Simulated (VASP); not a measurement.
# Ta2Se under strain, part 3 of 4

Aim: follow the pressure of Ta2Se through compression, expansion and shear. All runs use PBEsol. Left out of this account: 1 further run (fields: a reference on another mesh). The start is a cell from a database of measured crystal structures.

VASP 6.6.1; PBEsol; plane waves and PAW (Ta_pv, Se).

Still holding for the runs below: The k-mesh is coarse for a metal. Spin-orbit coupling is off here; with elements this heavy it splits and shifts levels by tenths of an eV or more.

So far, pressure (GPa): step 2 (bands, cell as listed) -2.66; step 3 (cell volume +4.0 %) -8.71; step 4 (cell volume +8.0 %) -13.6.

### 5. Bands, sheared, principal strains -1.4, -0.1, +1.4 %

The cell is sheared at fixed volume, which lowers its symmetry.

INCAR

```
SYSTEM = Ta2Se
PREC = Accurate
ENCUT = 400
EDIFF = 1E-06
NELM = 100
ISMEAR = -1
SIGMA = 0.05
LREAL = .FALSE.
ALGO = Normal
GGA = PS
NBANDS = 44
LASPH = .TRUE.
LORBIT = 11
LWAVE = .FALSE.
LCHARG = .FALSE.
KPAR = 4
```

POSCAR

```
Ta2Se
1.0
    3.4000690000      0.0216850000      0.0147610000
    0.0216850000      3.3889740000      0.0202190000
    0.0430030000      0.0589010000      9.7201960000
Ta Se
4 2
Direct
    0.5000000000      0.0000000000      0.7553000000
    0.0000000000      0.5000000000      0.2447000000
    0.5000000000      0.0000000000      0.0776000000
    0.0000000000      0.5000000000      0.9224000000
    0.5000000000      0.0000000000      0.3665000000
    0.0000000000      0.5000000000      0.6335000000
```

KPOINTS

```
Automatic mesh
0
Gamma
9 9 3
0 0 0
```

KPOINTS_OPT

```
Line mode
16
Line-mode
Reciprocal
 -0.50000000   0.00000000   0.00000000 X
  0.00000000   0.00000000   0.00000000 GAMMA

  0.00000000   0.00000000   0.00000000 GAMMA
  0.00000000   0.00000000  -0.50000000 Y

 -0.50000000   0.00000000  -0.50000000 L
  0.00000000   0.00000000   0.00000000 GAMMA

  0.00000000   0.00000000   0.00000000 GAMMA
  0.00000000  -0.50000000   0.00000000 Z

 -0.50000000  -0.50000000   0.00000000 N
  0.00000000   0.00000000   0.00000000 GAMMA

  0.00000000   0.00000000   0.00000000 GAMMA
  0.00000000  -0.50000000  -0.50000000 M

 -0.50000000  -0.50000000  -0.50000000 R
  0.00000000   0.00000000   0.00000000 GAMMA
```

Potentials, in the order of the species: Ta_pv and Se (PBE family, release 64).

The run is started by

```
> mpirun -np 4 vasp_std
```

The program printed:

```text
[... set-up lines as in an earlier step ...]
 entering main loop
       N       E                     dE             d eps       ncg     rms          rms(c)
DAV:   1     0.459429839628E+03    0.45943E+03   -0.25378E+04 10744   0.104E+03
DAV:   2    -0.420426286698E+02   -0.50147E+03   -0.48225E+03 12228   0.339E+02
DAV:   3    -0.645137159627E+02   -0.22471E+02   -0.21937E+02 12904   0.691E+01
DAV:   4    -0.648623928313E+02   -0.34868E+00   -0.34709E+00 12632   0.859E+00
DAV:   5    -0.648659891181E+02   -0.35963E-02   -0.35949E-02 12560   0.842E-01    0.296E+01
DAV:   6    -0.620696741328E+02    0.27963E+01   -0.12731E+01 12760   0.236E+01    0.143E+01
DAV:   7    -0.616295472149E+02    0.44013E+00   -0.89123E+00 13268   0.123E+01    0.825E+00
DAV:   8    -0.607503854831E+02    0.87916E+00   -0.26234E+00 12672   0.104E+01    0.972E-01
DAV:   9    -0.607605028906E+02   -0.10117E-01   -0.18943E-01 12264   0.209E+00    0.540E-01
DAV:  10    -0.607593855416E+02    0.11173E-02   -0.58856E-03 13216   0.402E-01    0.207E-01
DAV:  11    -0.607590645767E+02    0.32096E-03   -0.11496E-03 13396   0.167E-01    0.959E-02
DAV:  12    -0.607590496789E+02    0.14898E-04   -0.20339E-04 12232   0.808E-02    0.229E-02
DAV:  13    -0.607590465174E+02    0.31615E-05   -0.26858E-05 12408   0.285E-02    0.154E-02
DAV:  14    -0.607590443743E+02    0.21431E-05   -0.49049E-06 11200   0.124E-02    0.257E-03
DAV:  15    -0.607590444723E+02   -0.97949E-07   -0.39584E-07  6212   0.354E-03
   1 F= -.60759044E+02 E0= -.60746566E+02  d E =-.249562E-01
 Start KPOINTS_OPT (optional k-point list driver)
k-point batch [1-112\112]
       N       E                     dE             ncg
DAV:   1    -0.102335253108E+05   -0.92142E+05     9880
DAV:   2    -0.665724665159E+05   -0.56339E+05    11268
DAV:   3    -0.691976885602E+05   -0.26252E+04    11908
DAV:   4    -0.692469457007E+05   -0.49257E+02    11552
DAV:   5    -0.692476511180E+05   -0.70542E+00    11368
DAV:   6    -0.692476684201E+05   -0.17302E-01    11760
DAV:   7    -0.692476689281E+05   -0.50806E-03    11644
DAV:   8    -0.692476689425E+05   -0.14403E-04     8844
DAV:   9    -0.692476689435E+05   -0.92003E-06     6720
```

The job ended after 1.9 min (4 MPI ranks of Intel Xeon Platinum 8375C at 2.90GHz (Ice Lake), shared host; peak memory 2.3 GiB; 7.4 min of CPU time).

Parts of OUTCAR (step 5):

```text
   k-points           NKPTS =    122   k-points in BZ     NKDIM =    122   number of bands    NBANDS=     44

   ENCUT  =  400.0 eV  29.40 Ry    5.42 a.u.   5.54  5.53 15.85*2*pi/ulx,y,z

   NELECT =      56.0000    total number of electrons

 E-fermi :   6.2859

 k-point     1 :       0.0000    0.0000    0.0000
  band No.  band energies     occupation
    ...
     22       3.1586      2.00000
     23       3.6245      2.00000
     24       3.7515      2.00000
     25       5.1065      2.00000
     26       6.0156      1.99106
     27       6.4177      0.13373
     28       6.5609      0.00814
     29       6.5674      0.00715
     30       6.6088      0.00313
     31       6.8652      0.00002
    ...

  Total       -2.8303938     -2.5113252     -0.7282779     -0.9298713     -0.4585288     -0.3119983
  in kB      -40.4918923    -35.9272662    -10.4188151    -13.3028303     -6.5597578     -4.4634786
  external PRESSURE =     -28.9459912 kB  Pullay stress =       0.0000000 kB

 POSITION                                       TOTAL-FORCE (eV/Angst)
 -----------------------------------------------------------------------------------
      1.73251      0.05533      7.34904        -0.033100     -0.048846      0.111580
      0.02137      1.70890      2.38864         0.033100      0.048846     -0.111580
      1.70337      0.01541      0.76167        -0.011024     -0.016497     -0.197128
      0.05051      1.74882      8.97602         0.011024      0.016497      0.197128
      1.71580      0.03243      3.56983        -0.050200     -0.074869     -0.025076
      0.03808      1.73180      6.16785         0.050200      0.074869      0.025076
 -----------------------------------------------------------------------------------
    total drift:                                0.000000      0.000000      0.000000

  FREE ENERGIE OF THE ION-ELECTRON SYSTEM (eV)
  ---------------------------------------------------
  free  energy   TOTEN  =       -60.7590444723 eV

  energy  without entropy=      -60.7340882506  energy(sigma->0) =      -60.74656636

[... 1 part as in an earlier step ...]

[... 14 further parts left out ...]
```

The path and its labels are those of the sheared lattice, so a letter need not mean the same point as in the unstrained cell.

Numbers from this step:

| Item | Value |
| --- | --- |
| irreducible k-points | 122 |
| symmetry operations | 2 |
| free energy (TOTEN) | -60.7590 eV |
| energy at zero smearing | -60.7466 eV |
| Fermi energy | 6.286 eV |
| pressure | -2.895 GPa |

The electronic bands at the labelled points (eV, zero at the Fermi level; # counts the bands kept):

```csv
point,#11,#12,#13,#14,#15,#16,#17,#18
X,-1.40,-1.37,-1.19,-1.15,0.63,0.66,1.25,1.27
Γ,-1.18,-0.27,0.13,0.28,0.28,0.32,0.58,1.20
Y,-1.13,-0.27,0.13,0.27,0.28,0.31,0.56,0.88
jump to L,-1.45,-1.45,-1.00,-0.99,0.82,0.84,1.51,1.54
Γ,-1.18,-0.27,0.13,0.28,0.28,0.32,0.58,1.20
Z,-1.41,-1.39,-1.19,-1.13,0.62,0.66,1.22,1.25
jump to N,-1.82,-1.82,-0.52,-0.37,1.28,1.35,2.53,2.66
Γ,-1.18,-0.27,0.13,0.28,0.28,0.32,0.58,1.20
M,-1.49,-1.48,-0.99,-0.98,0.82,0.84,1.48,1.52
jump to R,-1.81,-1.81,-0.49,-0.34,0.74,0.80,2.62,2.72
Γ,-1.18,-0.27,0.13,0.28,0.28,0.32,0.58,1.20
```

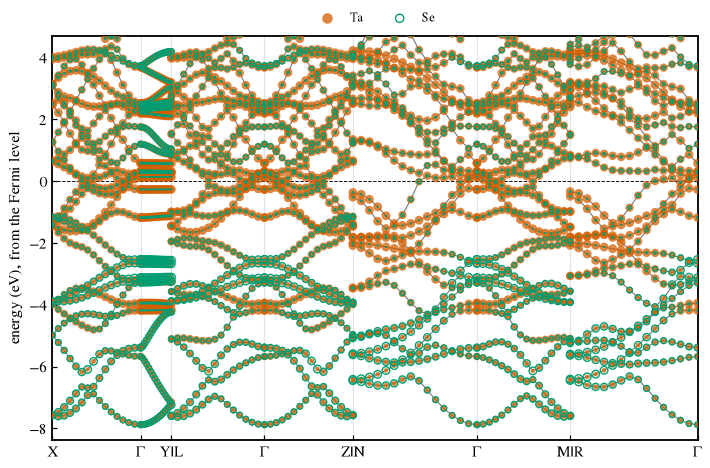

Electronic bands along the path; dots are coloured as in the legend, and their area grows with the weight.

Force by atom:

```csv
atom,x (eV/Å),y (eV/Å),z (eV/Å),size
Ta1,-0.033,-0.049,0.112,0.126
Ta2,0.033,0.049,-0.112,0.126
Ta3,-0.011,-0.016,-0.197,0.198
Ta4,0.011,0.016,0.197,0.198
Se5,-0.050,-0.075,-0.025,0.094
Se6,0.050,0.075,0.025,0.094
```

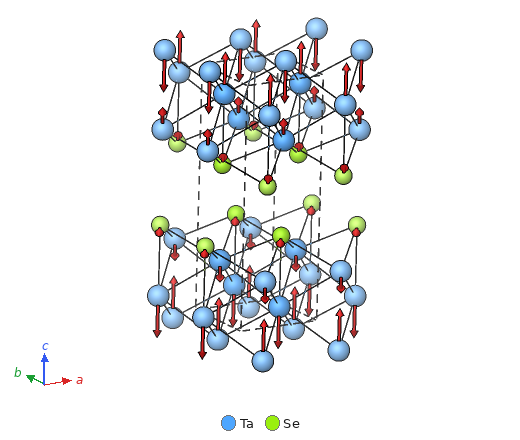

Force as arrows, the longest 0.198 eV/Å. Some periodic images of atoms are drawn too.

 The pressure is -2.89 GPa, and the symmetry operations fall from 16 to 2.

### 6. Bands, volume times 0.96

The cell is compressed evenly, with fractional positions held.

INCAR is that of step 5.

Edit POSCAR of step 5 so:

```diff
@@ -2,5 +2,5 @@
 1.0
-    3.4000690000      0.0216850000      0.0147610000
-    0.0216850000      3.3889740000      0.0202190000
-    0.0430030000      0.0589010000      9.7201960000
+    3.3293863003      0.0000000000      0.0000000000
+    0.0000000000      3.3293863003      0.0000000000
+    0.0000000000      0.0000000000      9.6991188459
 Ta Se
```

KPOINTS is that of step 5.

KPOINTS_OPT

```
Line mode
16
Line-mode
Reciprocal
  0.00000000   0.00000000   0.00000000 GAMMA
  0.00000000   0.50000000   0.00000000 X

  0.00000000   0.50000000   0.00000000 X
  0.50000000   0.50000000   0.00000000 M

  0.50000000   0.50000000   0.00000000 M
  0.00000000   0.00000000   0.00000000 GAMMA

  0.00000000   0.00000000   0.00000000 GAMMA
  0.00000000   0.00000000   0.50000000 Z

  0.00000000   0.00000000   0.50000000 Z
  0.00000000   0.50000000   0.50000000 R

  0.00000000   0.50000000   0.50000000 R
  0.50000000   0.50000000   0.50000000 A

  0.50000000   0.50000000   0.50000000 A
  0.00000000   0.00000000   0.50000000 Z

  0.00000000   0.50000000   0.00000000 X
  0.00000000   0.50000000   0.50000000 R

  0.50000000   0.50000000   0.00000000 M
  0.50000000   0.50000000   0.50000000 A
```

The run is started by

```
> mpirun -np 4 vasp_std
```

The program printed:

```text
[... set-up lines as in an earlier step ...]
 entering main loop
       N       E                     dE             d eps       ncg     rms          rms(c)
DAV:   1     0.463000880274E+03    0.46300E+03   -0.25321E+04  2640   0.105E+03
DAV:   2    -0.418799105748E+02   -0.50488E+03   -0.48548E+03  3004   0.343E+02
DAV:   3    -0.645401119317E+02   -0.22660E+02   -0.22104E+02  3156   0.703E+01
DAV:   4    -0.648876975998E+02   -0.34759E+00   -0.34608E+00  3060   0.861E+00
DAV:   5    -0.648910342762E+02   -0.33367E-02   -0.33353E-02  3060   0.827E-01    0.320E+01
DAV:   6    -0.620699058579E+02    0.28211E+01   -0.12956E+01  3120   0.246E+01    0.157E+01
DAV:   7    -0.617197771844E+02    0.35013E+00   -0.95368E+00  3216   0.132E+01    0.896E+00
DAV:   8    -0.607410101372E+02    0.97877E+00   -0.29786E+00  3080   0.109E+01    0.961E-01
DAV:   9    -0.607529084019E+02   -0.11898E-01   -0.20856E-01  3016   0.219E+00    0.593E-01
DAV:  10    -0.607512429936E+02    0.16654E-02   -0.65002E-03  3224   0.435E-01    0.228E-01
DAV:  11    -0.607509271264E+02    0.31587E-03   -0.12530E-03  3212   0.170E-01    0.845E-02
DAV:  12    -0.607509175876E+02    0.95387E-05   -0.15924E-04  3040   0.759E-02    0.234E-02
DAV:  13    -0.607509192611E+02   -0.16734E-05   -0.14662E-05  3008   0.212E-02    0.729E-03
DAV:  14    -0.607509174749E+02    0.17861E-05   -0.12804E-06  1660   0.649E-03    0.178E-03
DAV:  15    -0.607509174049E+02    0.70007E-07   -0.21981E-07  1508   0.229E-03
   1 F= -.60750917E+02 E0= -.60737218E+02  d E =-.273988E-01
 Start KPOINTS_OPT (optional k-point list driver)
k-point batch [1-30\144]
       N       E                     dE             ncg
DAV:   1    -0.232771059961E+04   -0.37855E+05     2648
DAV:   2    -0.175474849759E+05   -0.15220E+05     3004
DAV:   3    -0.182544927595E+05   -0.70701E+03     3200
DAV:   4    -0.182665342872E+05   -0.12042E+02     3100
DAV:   5    -0.182666770584E+05   -0.14277E+00     3056
DAV:   6    -0.182666804118E+05   -0.33534E-02     3148
DAV:   7    -0.182666805208E+05   -0.10899E-03     3108
DAV:   8    -0.182666805249E+05   -0.41749E-05     2436
DAV:   9    -0.182666805251E+05   -0.21456E-06     1832
[...]
k-point batch [121-144\144]
       N       E                     dE             ncg
DAV:   1     0.701661134089E+04   -0.47317E+05     2136
DAV:   2    -0.502037522946E+04   -0.12037E+05     2392
DAV:   3    -0.556000783739E+04   -0.53963E+03     2524
DAV:   4    -0.556825124417E+04   -0.82434E+01     2544
DAV:   5    -0.556832796421E+04   -0.76720E-01     2528
DAV:   6    -0.556832922524E+04   -0.12610E-02     2568
DAV:   7    -0.556832925142E+04   -0.26186E-04     2528
DAV:   8    -0.556832925207E+04   -0.64913E-06     1940
```

Run time: 63 s. Hardware: 4 MPI ranks; peak memory 1.1 GiB; 4.1 min of CPU time.

From OUTCAR (step 6):

```text
   ENCUT  =  400.0 eV  29.40 Ry    5.42 a.u.   5.43  5.43 15.82*2*pi/ulx,y,z

   NELECT =      56.0000    total number of electrons

 E-fermi :   6.6850

 k-point     1 :       0.0000    0.0000    0.0000
  band No.  band energies     occupation
    ...
     22       3.4638      2.00000
     23       4.0503      2.00000
     24       4.0503      2.00000
     25       5.3061      2.00000
     26       6.5216      1.92665
     27       6.8393      0.08753
     28       6.8393      0.08753
     29       7.0997      0.00050
     30       7.0997      0.00050
     31       7.3723      0.00000
    ...

  Total        3.5550413      3.5550413      2.6178594      0.0000000      0.0000000      0.0000000
  in kB       52.9778804     52.9778804     39.0118224      0.0000000      0.0000000      0.0000000
  external PRESSURE =      48.3225277 kB  Pullay stress =       0.0000000 kB

 POSITION                                       TOTAL-FORCE (eV/Angst)
 -----------------------------------------------------------------------------------
      1.66469      0.00000      7.32574        -0.000000      0.000000      0.018082
      0.00000      1.66469      2.37337         0.000000      0.000000     -0.018082
      1.66469      0.00000      0.75265         0.000000      0.000000     -0.202073
      0.00000      1.66469      8.94647        -0.000000      0.000000      0.202073
      1.66469      0.00000      3.55473        -0.000000      0.000000      0.330290
      0.00000      1.66469      6.14439        -0.000000      0.000000     -0.330290
 -----------------------------------------------------------------------------------
    total drift:                                0.000000      0.000000      0.000000

  FREE ENERGIE OF THE ION-ELECTRON SYSTEM (eV)
  ---------------------------------------------------
  free  energy   TOTEN  =       -60.7509174049 eV

  energy  without entropy=      -60.7235185908  energy(sigma->0) =      -60.73721800

[... 5 parts as in an earlier step ...]

[... 11 further parts left out ...]
```

Numbers from this step:

```
irreducible k-points    : 30
symmetry operations     : 16
free energy (TOTEN)     : -60.7509 eV
energy at zero smearing : -60.7372 eV
Fermi energy            : 6.685 eV
pressure                : 4.832 GPa
```

The electronic bands at the labelled points (eV, zero at the Fermi level; # counts the bands kept):

```csv
point,#11,#12,#13,#14,#15,#16,#17,#18
Γ,-1.38,-0.16,0.15,0.15,0.41,0.41,0.69,1.31
X,-1.47,-1.47,-1.17,-1.17,0.60,0.60,1.30,1.30
M,-2.01,-2.01,-0.30,-0.30,1.34,1.34,2.92,2.92
Γ,-1.38,-0.16,0.15,0.15,0.41,0.41,0.69,1.31
Z,-1.33,-0.16,0.15,0.15,0.40,0.40,0.68,0.99
R,-1.51,-1.51,-1.04,-1.04,0.81,0.81,1.56,1.56
A,-2.01,-2.01,-0.26,-0.26,0.76,0.76,2.96,2.96
Z,-1.33,-0.16,0.15,0.15,0.40,0.40,0.68,0.99
jump to X,-1.47,-1.47,-1.17,-1.17,0.60,0.60,1.30,1.30
R,-1.51,-1.51,-1.04,-1.04,0.81,0.81,1.56,1.56
jump to M,-2.01,-2.01,-0.30,-0.30,1.34,1.34,2.92,2.92
A,-2.01,-2.01,-0.26,-0.26,0.76,0.76,2.96,2.96
```

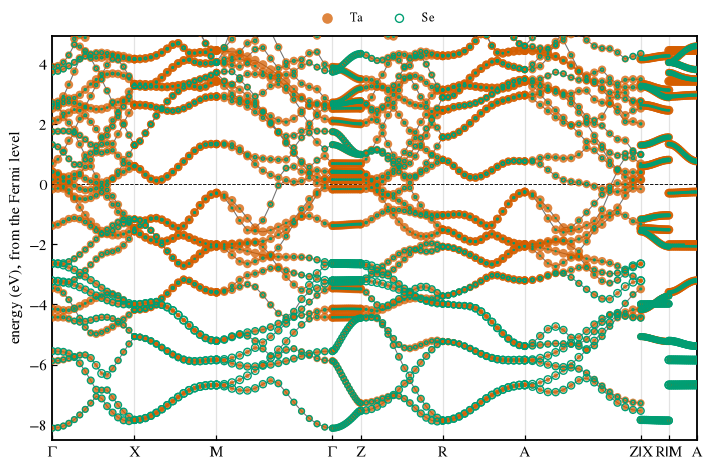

Electronic bands along the path; dots are coloured as in the legend, and their area grows with the weight.

Force by atom:

```csv
atom,x (eV/Å),y (eV/Å),z (eV/Å),size
Ta1,0.000,0.000,0.018,0.018
Ta2,0.000,0.000,-0.018,0.018
Ta3,0.000,0.000,-0.202,0.202
Ta4,0.000,0.000,0.202,0.202
Se5,0.000,0.000,0.330,0.330
Se6,0.000,0.000,-0.330,0.330
```

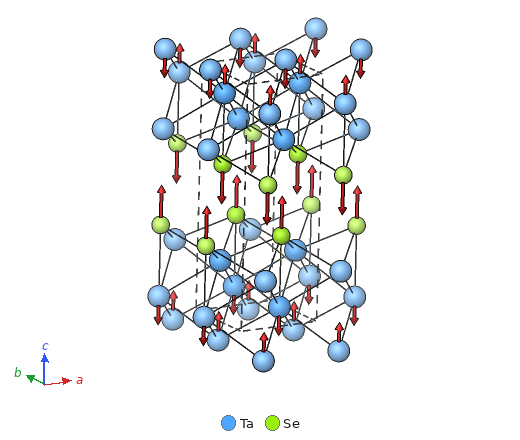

Force as arrows, the longest 0.330 eV/Å. Some periodic images of atoms are drawn too.

 The pressure is 4.83 GPa.

[end of part 3 of 4]

[Lines on the potential files, build, host, timing and source positions are cut from VASP's logs without a mark.]

[Logs are printed without paths, hosts, clocks, repeated set-up lines and the standing remarks that a program may print on its own settings, such as how far it seeks lower states.]

[Hosts, paths, dates, database ids (printed as entryN), source tags and the programs' standing remarks are cut or masked in the printed files.]

[A measured line is paired with the nearest computed mode of its activity, which favours agreement.]

[In band tables of VASP the shares of atoms and orbitals are scaled to a sum of 1 inside the atoms' spheres.]
